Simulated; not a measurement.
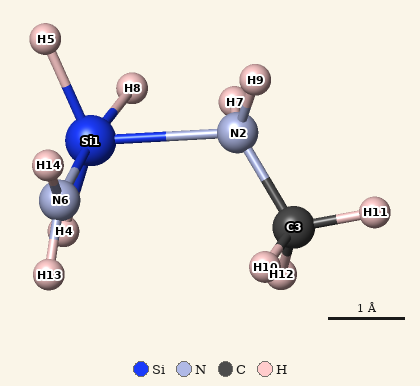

Figure 1. The starting structure (ball-and-stick view, seen at a tilt; atoms are numbered from 1 in the order of the input). Bond lengths as drawn: C–H 1.09 Å, C–N 1.46 Å, H–N 0.94 to 1.02 Å, H–Si 1.49 to 1.70 Å and N–Si 1.78 to 1.97 Å.

**Geometry relaxation, with input and output: CH10N2Si (part 1 of 4)**

CH10N2Si, computed with RKS PBE0-D4/def2-TZVP.

The geometry is a transition state displaced along its imaginary mode. The reaction was set up to form Si1–H8 and N2–H7 and to break Si1–N2 and H7–H8 (atoms counted from 1 in the order of the input); sticks are drawn by distance alone. Figures and captions count atoms from 1; the log counts them from 0 in places.

## What the program printed
```
Functional definition: PBE0
  name "PBE0"
  cite "Adamo & Barone, J. Chem. Phys. 110, 6158 (1999) doi:10.1063/1.478522"
  cite "Perdew, Burke & Ernzerhof, Phys. Rev. Lett. 77, 3865 (1996) doi:10.1103/PhysRevLett.77.3865"
  parent pbe
  parameter a = 0.25
  parameter kappa = 0.804
  parameter beta = 0.06672455060314922
  exchange = (1 - a)*pbe_x(kappa = kappa, mu = beta*pi^2/3) + a*exact_x
  correlation = pbe_c(beta = beta)
1198 factors; their error is unknown
mean field evaluation 1: about -12039.0719 eV, gradient 7.6e1 eV
mean field evaluation 2: about -12025.6056 eV, gradient 1.0e2 eV
mean field evaluation 4: about -12049.9100 eV, gradient 6.3e0 eV
mean field evaluation 8: about -12050.0162 eV, gradient 4.3e-1 eV
mean field evaluation 16: about -12050.0164 eV, gradient 2.4e-5 eV
mean field -12050.01642419 eV, -442.8299357943 hartree, gradient 2.4e-5 eV, S^2 0.000000; 0 other end points of the search recorded, 0 dependent functions left out
the calculation of the forces begins
reference -12050.01645664 eV, -442.8299369870 hartree; 22, 22 occupied and 168, 168 virtual orbitals, 1198 factors
relax step   1: F+E_penalty+E_count = -12050.24006040 eV  Δ(F+E_penalty+E_count) = +0.000e0 eV  max|allowed force component| = 5.007e0 eV/Å  Δτ_max = 0.0000 Å  (27 SCF iters, accepted)
these checks for a lower state are left out or cut short: starts, cluster_reference, orbital_swaps, neighbouring_geometries, increment
1198 factors; their error is unknown
mean field -12050.43103520 eV, -442.8451724680 hartree, gradient 1.4e-5 eV, S^2 0.000000; 0 other end points of the search recorded, 0 dependent functions left out
[... from here on the field's lines of each further geometry are left out, up to the last ...]
relax step   2: F+E_penalty+E_count = -12050.65484790 eV  Δ(F+E_penalty+E_count) = -4.148e-1 eV  max|allowed force component| = 6.031e-1 eV/Å  Δτ_max = 0.1942 Å  (30 SCF iters, accepted)
relax step   3: F+E_penalty+E_count = -12050.73290488 eV  Δ(F+E_penalty+E_count) = -7.806e-2 eV  max|allowed force component| = 1.745e0 eV/Å  Δτ_max = 0.1933 Å  (29 SCF iters, accepted)
relax step   4: F+E_penalty+E_count = -12050.79542261 eV  Δ(F+E_penalty+E_count) = -6.252e-2 eV  max|allowed force component| = 1.084e0 eV/Å  Δτ_max = 0.0811 Å  (31 SCF iters, accepted)
relax step   5: F+E_penalty+E_count = -12050.83465897 eV  Δ(F+E_penalty+E_count) = -3.924e-2 eV  max|allowed force component| = 9.062e-1 eV/Å  Δτ_max = 0.2000 Å  (29 SCF iters, accepted)
relax step   6: F+E_penalty+E_count = -12050.86982835 eV  Δ(F+E_penalty+E_count) = -3.517e-2 eV  max|allowed force component| = 3.959e-1 eV/Å  Δτ_max = 0.0502 Å  (31 SCF iters, accepted)
relax step   7: F+E_penalty+E_count = -12050.89303261 eV  Δ(F+E_penalty+E_count) = -2.320e-2 eV  max|allowed force component| = 3.082e-1 eV/Å  Δτ_max = 0.1999 Å  (29 SCF iters, accepted)
relax step   8: F+E_penalty+E_count = -12050.91301289 eV  Δ(F+E_penalty+E_count) = -1.998e-2 eV  max|allowed force component| = 2.804e-1 eV/Å  Δτ_max = 0.0453 Å  (30 SCF iters, accepted)
relax step   9: F+E_penalty+E_count = -12050.95833343 eV  Δ(F+E_penalty+E_count) = -4.532e-2 eV  max|allowed force component| = 4.479e-1 eV/Å  Δτ_max = 0.1952 Å  (29 SCF iters, accepted)
relax step  10: F+E_penalty+E_count = -12051.04193707 eV  Δ(F+E_penalty+E_count) = -8.360e-2 eV  max|allowed force component| = 5.963e-1 eV/Å  Δτ_max = 0.1939 Å  (29 SCF iters, accepted)
relax step  11: F+E_penalty+E_count = -12051.17796320 eV  Δ(F+E_penalty+E_count) = -1.360e-1 eV  max|allowed force component| = 9.675e-1 eV/Å  Δτ_max = 0.1925 Å  (29 SCF iters, accepted)
relax step  12: F+E_penalty+E_count = -12051.35712148 eV  Δ(F+E_penalty+E_count) = -1.792e-1 eV  max|allowed force component| = 1.004e0 eV/Å  Δτ_max = 0.1949 Å  (29 SCF iters, accepted)
relax step  13: F+E_penalty+E_count = -12051.53926515 eV  Δ(F+E_penalty+E_count) = -1.821e-1 eV  max|allowed force component| = 7.891e-1 eV/Å  Δτ_max = 0.1942 Å  (30 SCF iters, accepted)
relax step  14: F+E_penalty+E_count = -12051.67182084 eV  Δ(F+E_penalty+E_count) = -1.326e-1 eV  max|allowed force component| = 5.884e-1 eV/Å  Δτ_max = 0.2000 Å  (29 SCF iters, accepted)
relax step  15: F+E_penalty+E_count = -12051.75462462 eV  Δ(F+E_penalty+E_count) = -8.280e-2 eV  max|allowed force component| = 3.637e-1 eV/Å  Δτ_max = 0.2000 Å  (28 SCF iters, accepted)
relax step  16: F+E_penalty+E_count = -12051.79266467 eV  Δ(F+E_penalty+E_count) = -3.804e-2 eV  max|allowed force component| = 5.613e-1 eV/Å  Δτ_max = 0.1998 Å  (28 SCF iters, accepted)
relax step  17: F+E_penalty+E_count = -12051.80047767 eV  Δ(F+E_penalty+E_count) = -7.813e-3 eV  max|allowed force component| = 3.165e-1 eV/Å  Δτ_max = 0.1999 Å  (29 SCF iters, accepted)
relax step  18: F+E_penalty+E_count = -12051.81834145 eV  Δ(F+E_penalty+E_count) = -1.786e-2 eV  max|allowed force component| = 3.877e-1 eV/Å  Δτ_max = 0.1081 Å  (29 SCF iters, accepted)
relax step  19: F+E_penalty+E_count = -12051.82371790 eV  Δ(F+E_penalty+E_count) = -5.376e-3 eV  max|allowed force component| = 3.464e-1 eV/Å  Δτ_max = 0.0545 Å  (29 SCF iters, accepted)
relax step  20: F+E_penalty+E_count = -12051.82851711 eV  Δ(F+E_penalty+E_count) = -4.799e-3 eV  max|allowed force component| = 1.571e-1 eV/Å  Δτ_max = 0.1367 Å  (29 SCF iters, accepted)
relax step  21: F+E_penalty+E_count = -12051.83504040 eV  Δ(F+E_penalty+E_count) = -6.523e-3 eV  max|allowed force component| = 1.287e-1 eV/Å  Δτ_max = 0.1266 Å  (28 SCF iters, accepted)
relax step  22: F+E_penalty+E_count = -12051.83798485 eV  Δ(F+E_penalty+E_count) = -2.944e-3 eV  max|allowed force component| = 1.208e-1 eV/Å  Δτ_max = 0.0749 Å  (29 SCF iters, accepted)
relax step  23: F+E_penalty+E_count = -12051.84018258 eV  Δ(F+E_penalty+E_count) = -2.198e-3 eV  max|allowed force component| = 1.011e-1 eV/Å  Δτ_max = 0.0616 Å  (28 SCF iters, accepted)
relax step  24: F+E_penalty+E_count = -12051.84223846 eV  Δ(F+E_penalty+E_count) = -2.056e-3 eV  max|allowed force component| = 1.175e-1 eV/Å  Δτ_max = 0.0977 Å  (29 SCF iters, accepted)
relax step  25: F+E_penalty+E_count = -12051.84333920 eV  Δ(F+E_penalty+E_count) = -1.101e-3 eV  max|allowed force component| = 1.647e-1 eV/Å  Δτ_max = 0.0882 Å  (29 SCF iters, accepted)
relax step  26: F+E_penalty+E_count = -12051.84492734 eV  Δ(F+E_penalty+E_count) = -1.588e-3 eV  max|allowed force component| = 9.934e-2 eV/Å  Δτ_max = 0.0279 Å  (30 SCF iters, accepted)
relax step  27: F+E_penalty+E_count = -12051.84681904 eV  Δ(F+E_penalty+E_count) = -1.892e-3 eV  max|allowed force component| = 3.301e-2 eV/Å  Δτ_max = 0.0452 Å  (30 SCF iters, accepted)
relax step  28: F+E_penalty+E_count = -12051.84968944 eV  Δ(F+E_penalty+E_count) = -2.870e-3 eV  max|allowed force component| = 2.149e-1 eV/Å  Δτ_max = 0.1659 Å  (29 SCF iters, accepted)
relax step  29: F+E_penalty+E_count = -12051.85458318 eV  Δ(F+E_penalty+E_count) = -4.894e-3 eV  max|allowed force component| = 1.190e-1 eV/Å  Δτ_max = 0.0652 Å  (29 SCF iters, accepted)
relax step  30: F+E_penalty+E_count = -12051.86041733 eV  Δ(F+E_penalty+E_count) = -5.834e-3 eV  max|allowed force component| = 1.484e-1 eV/Å  Δτ_max = 0.1591 Å  (29 SCF iters, accepted)
relax step  31: F+E_penalty+E_count = -12051.86534560 eV  Δ(F+E_penalty+E_count) = -4.928e-3 eV  max|allowed force component| = 2.005e-1 eV/Å  Δτ_max = 0.1250 Å  (28 SCF iters, accepted)
relax step  32: F+E_penalty+E_count = -12051.86980588 eV  Δ(F+E_penalty+E_count) = -4.460e-3 eV  max|allowed force component| = 2.060e-1 eV/Å  Δτ_max = 0.1528 Å  (29 SCF iters, accepted)
relax step  33: F+E_penalty+E_count = -12051.87414585 eV  Δ(F+E_penalty+E_count) = -4.340e-3 eV  max|allowed force component| = 1.800e-1 eV/Å  Δτ_max = 0.0851 Å  (30 SCF iters, accepted)
relax step  34: F+E_penalty+E_count = -12051.87862611 eV  Δ(F+E_penalty+E_count) = -4.480e-3 eV  max|allowed force component| = 2.280e-1 eV/Å  Δτ_max = 0.0955 Å  (29 SCF iters, accepted)
relax step  35: F+E_penalty+E_count = -12051.88070713 eV  Δ(F+E_penalty+E_count) = -2.081e-3 eV  max|allowed force component| = 1.573e-1 eV/Å  Δτ_max = 0.1189 Å  (28 SCF iters, accepted)
relax step  36: F+E_penalty+E_count = -12051.88236017 eV  Δ(F+E_penalty+E_count) = -1.653e-3 eV  max|allowed force component| = 1.057e-1 eV/Å  Δτ_max = 0.0162 Å  (31 SCF iters, accepted)
relax step  37: F+E_penalty+E_count = -12051.88372291 eV  Δ(F+E_penalty+E_count) = -1.363e-3 eV  max|allowed force component| = 1.585e-2 eV/Å  Δτ_max = 0.0327 Å  (31 SCF iters, accepted)
relax step  38: F+E_penalty+E_count = -12051.88435876 eV  Δ(F+E_penalty+E_count) = -6.358e-4 eV  max|allowed force component| = 2.367e-2 eV/Å  Δτ_max = 0.0545 Å  (29 SCF iters, accepted)
relax step  39: F+E_penalty+E_count = -12051.88463376 eV  Δ(F+E_penalty+E_count) = -2.750e-4 eV  max|allowed force component| = 6.718e-2 eV/Å  Δτ_max = 0.0659 Å  (29 SCF iters, accepted)
relax step  40: F+E_penalty+E_count = -12051.88502932 eV  Δ(F+E_penalty+E_count) = -3.956e-4 eV  max|allowed force component| = 2.907e-2 eV/Å  Δτ_max = 0.0097 Å  (30 SCF iters, accepted)
relax step  41: F+E_penalty+E_count = -12051.88542936 eV  Δ(F+E_penalty+E_count) = -4.000e-4 eV  max|allowed force component| = 1.447e-2 eV/Å  Δτ_max = 0.0397 Å  (29 SCF iters, accepted)
relax step  42: F+E_penalty+E_count = -12051.88551955 eV  Δ(F+E_penalty+E_count) = -9.019e-5 eV  max|allowed force component| = 8.552e-2 eV/Å  Δτ_max = 0.0931 Å  (29 SCF iters, accepted)
relax step  43: F+E_penalty+E_count = -12051.88586107 eV  Δ(F+E_penalty+E_count) = -3.415e-4 eV  max|allowed force component| = 3.227e-2 eV/Å  Δτ_max = 0.0107 Å  (30 SCF iters, accepted)
relax step  44: F+E_penalty+E_count = -12051.88598031 eV  Δ(F+E_penalty+E_count) = -1.192e-4 eV  max|allowed force component| = 1.766e-2 eV/Å  Δτ_max = 0.0112 Å  (30 SCF iters, accepted)
relax step  45: F+E_penalty+E_count = -12051.88612936 eV  Δ(F+E_penalty+E_count) = -1.491e-4 eV  max|allowed force component| = 1.154e-2 eV/Å  Δτ_max = 0.0286 Å  (29 SCF iters, accepted)
relax step  46: F+E_penalty+E_count = -12051.88373623 eV  Δ(F+E_penalty+E_count) = +2.393e-3 eV  max|allowed force component| = 1.713e-1 eV/Å  Δτ_max = 0.1429 Å  (29 SCF iters, rejected (line search))
relax step  47: F+E_penalty+E_count = -12051.86062281 eV  Δ(F+E_penalty+E_count) = +2.551e-2 eV  max|allowed force component| = 5.561e-1 eV/Å  Δτ_max = 0.0426 Å  (30 SCF iters, rejected (line search))
relax step  48: F+E_penalty+E_count = -12051.88621758 eV  Δ(F+E_penalty+E_count) = -8.822e-5 eV  max|allowed force component| = 7.057e-3 eV/Å  Δτ_max = 0.0213 Å  (30 SCF iters, accepted)
relax step  49: F+E_penalty+E_count = -12051.88640038 eV  Δ(F+E_penalty+E_count) = -1.828e-4 eV  max|allowed force component| = 1.274e-2 eV/Å  Δτ_max = 0.0419 Å  (29 SCF iters, accepted)
relax step  50: F+E_penalty+E_count = -12051.88637744 eV  Δ(F+E_penalty+E_count) = +2.294e-5 eV  max|allowed force component| = 4.913e-2 eV/Å  Δτ_max = 0.0568 Å  (29 SCF iters, rejected (line search))
relax step  51: F+E_penalty+E_count = -12051.88651524 eV  Δ(F+E_penalty+E_count) = -1.149e-4 eV  max|allowed force component| = 1.270e-2 eV/Å  Δτ_max = 0.0274 Å  (29 SCF iters, accepted)
relax step  52: F+E_penalty+E_count = -12051.88649712 eV  Δ(F+E_penalty+E_count) = +1.811e-5 eV  max|allowed force component| = 5.498e-2 eV/Å  Δτ_max = 0.0640 Å  (29 SCF iters, rejected (line search))
relax step  53: F+E_penalty+E_count = -12051.88661101 eV  Δ(F+E_penalty+E_count) = -9.578e-5 eV  max|allowed force component| = 1.134e-2 eV/Å  Δτ_max = 0.0310 Å  (29 SCF iters, accepted)
relax step  54: F+E_penalty+E_count = -12051.88666872 eV  Δ(F+E_penalty+E_count) = -5.770e-5 eV  max|allowed force component| = 2.181e-2 eV/Å  Δτ_max = 0.0370 Å  (29 SCF iters, accepted)
relax step  55: F+E_penalty+E_count = -12051.88668451 eV  Δ(F+E_penalty+E_count) = -1.579e-5 eV  max|allowed force component| = 2.530e-2 eV/Å  Δτ_max = 0.0171 Å  (30 SCF iters, accepted)
relax step  56: F+E_penalty+E_count = -12051.88672793 eV  Δ(F+E_penalty+E_count) = -4.342e-5 eV  max|allowed force component| = 1.838e-2 eV/Å  Δτ_max = 0.0049 Å  (31 SCF iters, accepted)
relax step  57: F+E_penalty+E_count = -12051.88675880 eV  Δ(F+E_penalty+E_count) = -3.088e-5 eV  max|allowed force component| = 8.863e-3 eV/Å  Δτ_max = 0.0105 Å  (30 SCF iters, accepted)
relax step  58: F+E_penalty+E_count = -12051.88678065 eV  Δ(F+E_penalty+E_count) = -2.184e-5 eV  max|allowed force component| = 5.996e-3 eV/Å  Δτ_max = 0.0167 Å  (30 SCF iters, accepted)
relax step  59: F+E_penalty+E_count = -12051.88679524 eV  Δ(F+E_penalty+E_count) = -1.460e-5 eV  max|allowed force component| = 9.742e-3 eV/Å  Δτ_max = 0.0339 Å  (29 SCF iters, accepted)
relax step  60: F+E_penalty+E_count = -12051.88680527 eV  Δ(F+E_penalty+E_count) = -1.002e-5 eV  max|allowed force component| = 4.929e-3 eV/Å  Δτ_max = 0.0014 Å  (30 SCF iters, accepted)
relax step  61: F+E_penalty+E_count = -12051.88680934 eV  Δ(F+E_penalty+E_count) = -4.075e-6 eV  max|allowed force component| = 3.971e-3 eV/Å  Δτ_max = 0.0054 Å  (31 SCF iters, accepted)
relax step  62: F+E_penalty+E_count = -12051.88681337 eV  Δ(F+E_penalty+E_count) = -4.031e-6 eV  max|allowed force component| = 1.634e-3 eV/Å  Δτ_max = 0.0119 Å  (30 SCF iters, accepted)
the calculation of the forces begins
reference -12051.70980952 eV, -442.8921665577 hartree; 22, 22 occupied and 168, 168 virtual orbitals, 1198 factors
relax step  63: F+E_penalty+E_count = -12051.88681369 eV  Δ(F+E_penalty+E_count) = -3.214e-7 eV  max|allowed force component| = 1.568e-3 eV/Å  Δτ_max = 0.0050 Å  (31 SCF iters, accepted)
```

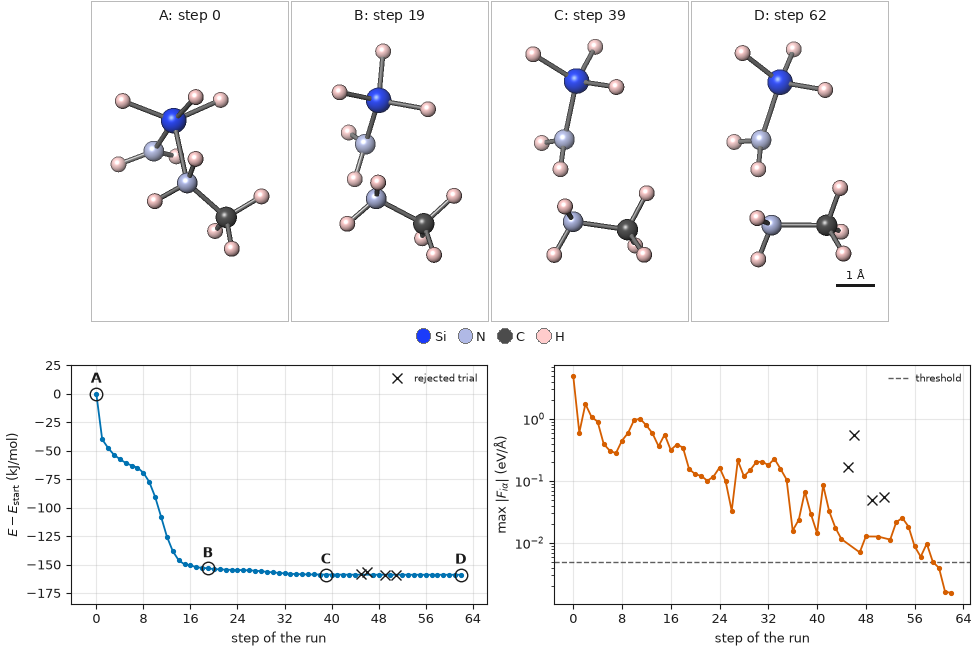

Figure 2. Frames of the relaxation (ball-and-stick view, seen at a tilt) above the curves, on which the letters mark them (the first geometry is step 0 here and step 1 in the log).

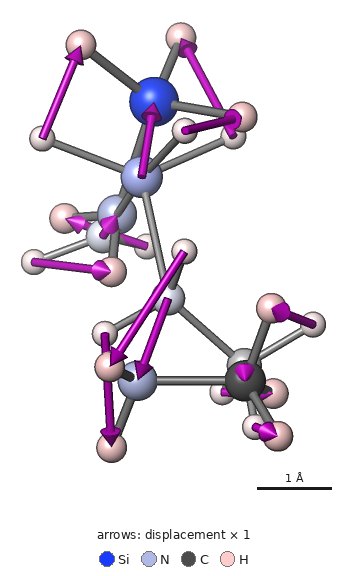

Figure 3. Start (faint) and end (solid) with the displacements as pink arrows, at true length (ball-and-stick view, seen at a tilt). The two geometries are laid on each other by the best rigid fit. The largest move after the best rigid fit is that of H4, 1.90 Å. Largest moves by element: H 1.90 Å, Si 1.20 Å, N 1.20 Å, C 0.45 Å. Among the contacts that change: Si1–N2 1.965 → 4.068 Å, Si1–H8 1.696 → 1.489 Å, N2–H7 0.935 → 1.012 Å, Si1–N6 1.781 → 1.711 Å. Bonds break: Si1–N2 (1.97 → 4.07 Å). Among the angles that change: N6–Si1–H8 174.4° → 108.0°, H4–Si1–H5 137.1° → 106.5°, H4–Si1–H8 86.3° → 109.7°. After 62 geometry steps the energy has fallen by 158.9 kJ/mol. The largest force component goes from 5 to 0.0016 eV/Å. The line search rejected the trial steps at points 45, 46, 49, 51 (counted from 0) and went back. (Atoms are counted from 1 in the order of the input.)

```
1198 factors; their error is unknown
mean field -12051.70977251 eV, -442.8921651974 hartree, gradient 2.1e-5 eV, S^2 0.000000; 1 other end points of the search recorded, 0 dependent functions left out
the calculation of the forces begins
reference -12051.70980952 eV, -442.8921665577 hartree; 22, 22 occupied and 168, 168 virtual orbitals, 1198 factors
Total energy: -12051.88685071 eV, -442.8986727012 hartree
Atom 0 at     0.221658     1.474796     1.804395 Å, force    -0.000419     0.000161    -0.001463 eV/Å
Atom 1 at     0.094681    -1.533969    -0.930161 Å, force    -0.000235     0.000018     0.001514 eV/Å
Atom 2 at     0.154687    -0.508244    -1.963435 Å, force     0.000020     0.001568    -0.001184 eV/Å
Atom 3 at    -0.488335     2.623509     2.430176 Å, force     0.000199    -0.000332     0.000609 eV/Å
Atom 4 at     1.253474     1.024344     2.791272 Å, force    -0.000255     0.000081     0.000148 eV/Å
Atom 5 at    -0.923210     0.306490     1.302609 Å, force     0.000162    -0.000011     0.000452 eV/Å
Atom 6 at     1.005093    -1.952151    -0.786111 Å, force    -0.000519    -0.000384    -0.000199 eV/Å
Atom 7 at     0.961760     1.940032     0.599173 Å, force     0.000129    -0.000138     0.000154 eV/Å
Atom 8 at    -0.530646    -2.281273    -1.203975 Å, force     0.000519    -0.000072    -0.000272 eV/Å
Atom 9 at    -0.831096    -0.053380    -2.075471 Å, force     0.000558    -0.000327    -0.000012 eV/Å
Atom 10 at     0.482563    -0.867771    -2.947201 Å, force    -0.000076    -0.000108     0.000221 eV/Å
Atom 11 at     0.836065     0.283300    -1.646055 Å, force    -0.000493    -0.000430    -0.000249 eV/Å
Atom 12 at    -1.613808    -0.022759     1.957676 Å, force     0.000083     0.000073    -0.000598 eV/Å
Atom 13 at    -0.622685    -0.433021     0.667209 Å, force     0.000327    -0.000099     0.000878 eV/Å
Dipole moment:     0.004859    -0.528810    -0.345030 e Å
```

## Trajectory as extended XYZ (Å, eV, eV/Å), 57 of the 63 frames kept, from step=1 to step=63
```
14
Properties=species:S:1:pos:R:3:forces:R:3 step=1 energy=-12050.24006
Si    0.3910    0.4660    1.1104    0.0234   0.1902   0.4664
N     0.6283   -0.6045   -0.5204   -4.5130  -1.7179  -0.0169
C    -0.1119   -0.2103   -1.7191    0.2941  -0.0532   0.1608
H     0.1906    1.9111    0.7989   -0.2202   0.1475   0.0492
H     0.8544   -0.3542    2.2799   -0.2561  -0.0045   0.0594
N    -1.3515    0.1496    1.3000    0.4832  -0.8110   0.3192
H     1.5062   -0.3055   -0.4007    5.0066   1.2627  -0.6678
H     2.0306    0.7315    0.7685   -0.6001  -0.1524   0.0867
H     0.5768   -1.6033   -0.3332   -0.1490   0.2053  -0.0028
H    -1.1808   -0.2838   -1.5143    0.0471  -0.0229   0.0313
H     0.1629   -0.8392   -2.5653   -0.0577   0.0011  -0.0813
H     0.1333    0.8235   -1.9504   -0.0118   0.0828  -0.0238
H    -2.0556    0.7797    0.9983   -0.4070   0.5809  -0.2496
H    -1.7742   -0.6607    1.7475    0.3605   0.2914  -0.1309
14
Properties=species:S:1:pos:R:3:forces:R:3 step=2 energy=-12050.65485
Si    0.4014    0.4797    1.1136    0.1682   0.0747   0.2147
N     0.6693   -0.5979   -0.5305   -0.5124  -0.1500   0.3784
C    -0.1122   -0.2081   -1.7005    0.1387  -0.0445  -0.1412
H     0.1210    1.9277    0.8349    0.0369   0.1040   0.0175
H     0.7640   -0.3485    2.3158    0.0292   0.0180   0.0360
N    -1.3313    0.1299    1.2565   -0.0852  -0.2886  -0.0859
H     1.6490   -0.3422   -0.5271    0.3496  -0.1846  -0.6031
H     1.9829    0.7109    0.7828   -0.2823   0.1249   0.2755
H     0.5616   -1.5853   -0.3150    0.0020   0.0835  -0.0397
H    -1.1715   -0.2394   -1.4352    0.0911  -0.0189   0.0143
H     0.0883   -0.8646   -2.5518   -0.0522   0.0601   0.0242
H     0.1551    0.8138   -1.9700   -0.0425   0.0031  -0.0037
H    -2.0429    0.7863    0.9885   -0.0149   0.1235  -0.0581
H    -1.7345   -0.6623    1.7381    0.1738   0.0947  -0.0289
```

Timing: the PBE0-D4/def2-TZVP run behind this (14 atoms in its input) took 79 s on 8 threads of Arm Neoverse V2. The command was `dft run in.yaml --threads 8 --pin off --events-out ev --progress --plain --max-ram 19148MiB`. The host was shared with other jobs. The program was a development build.
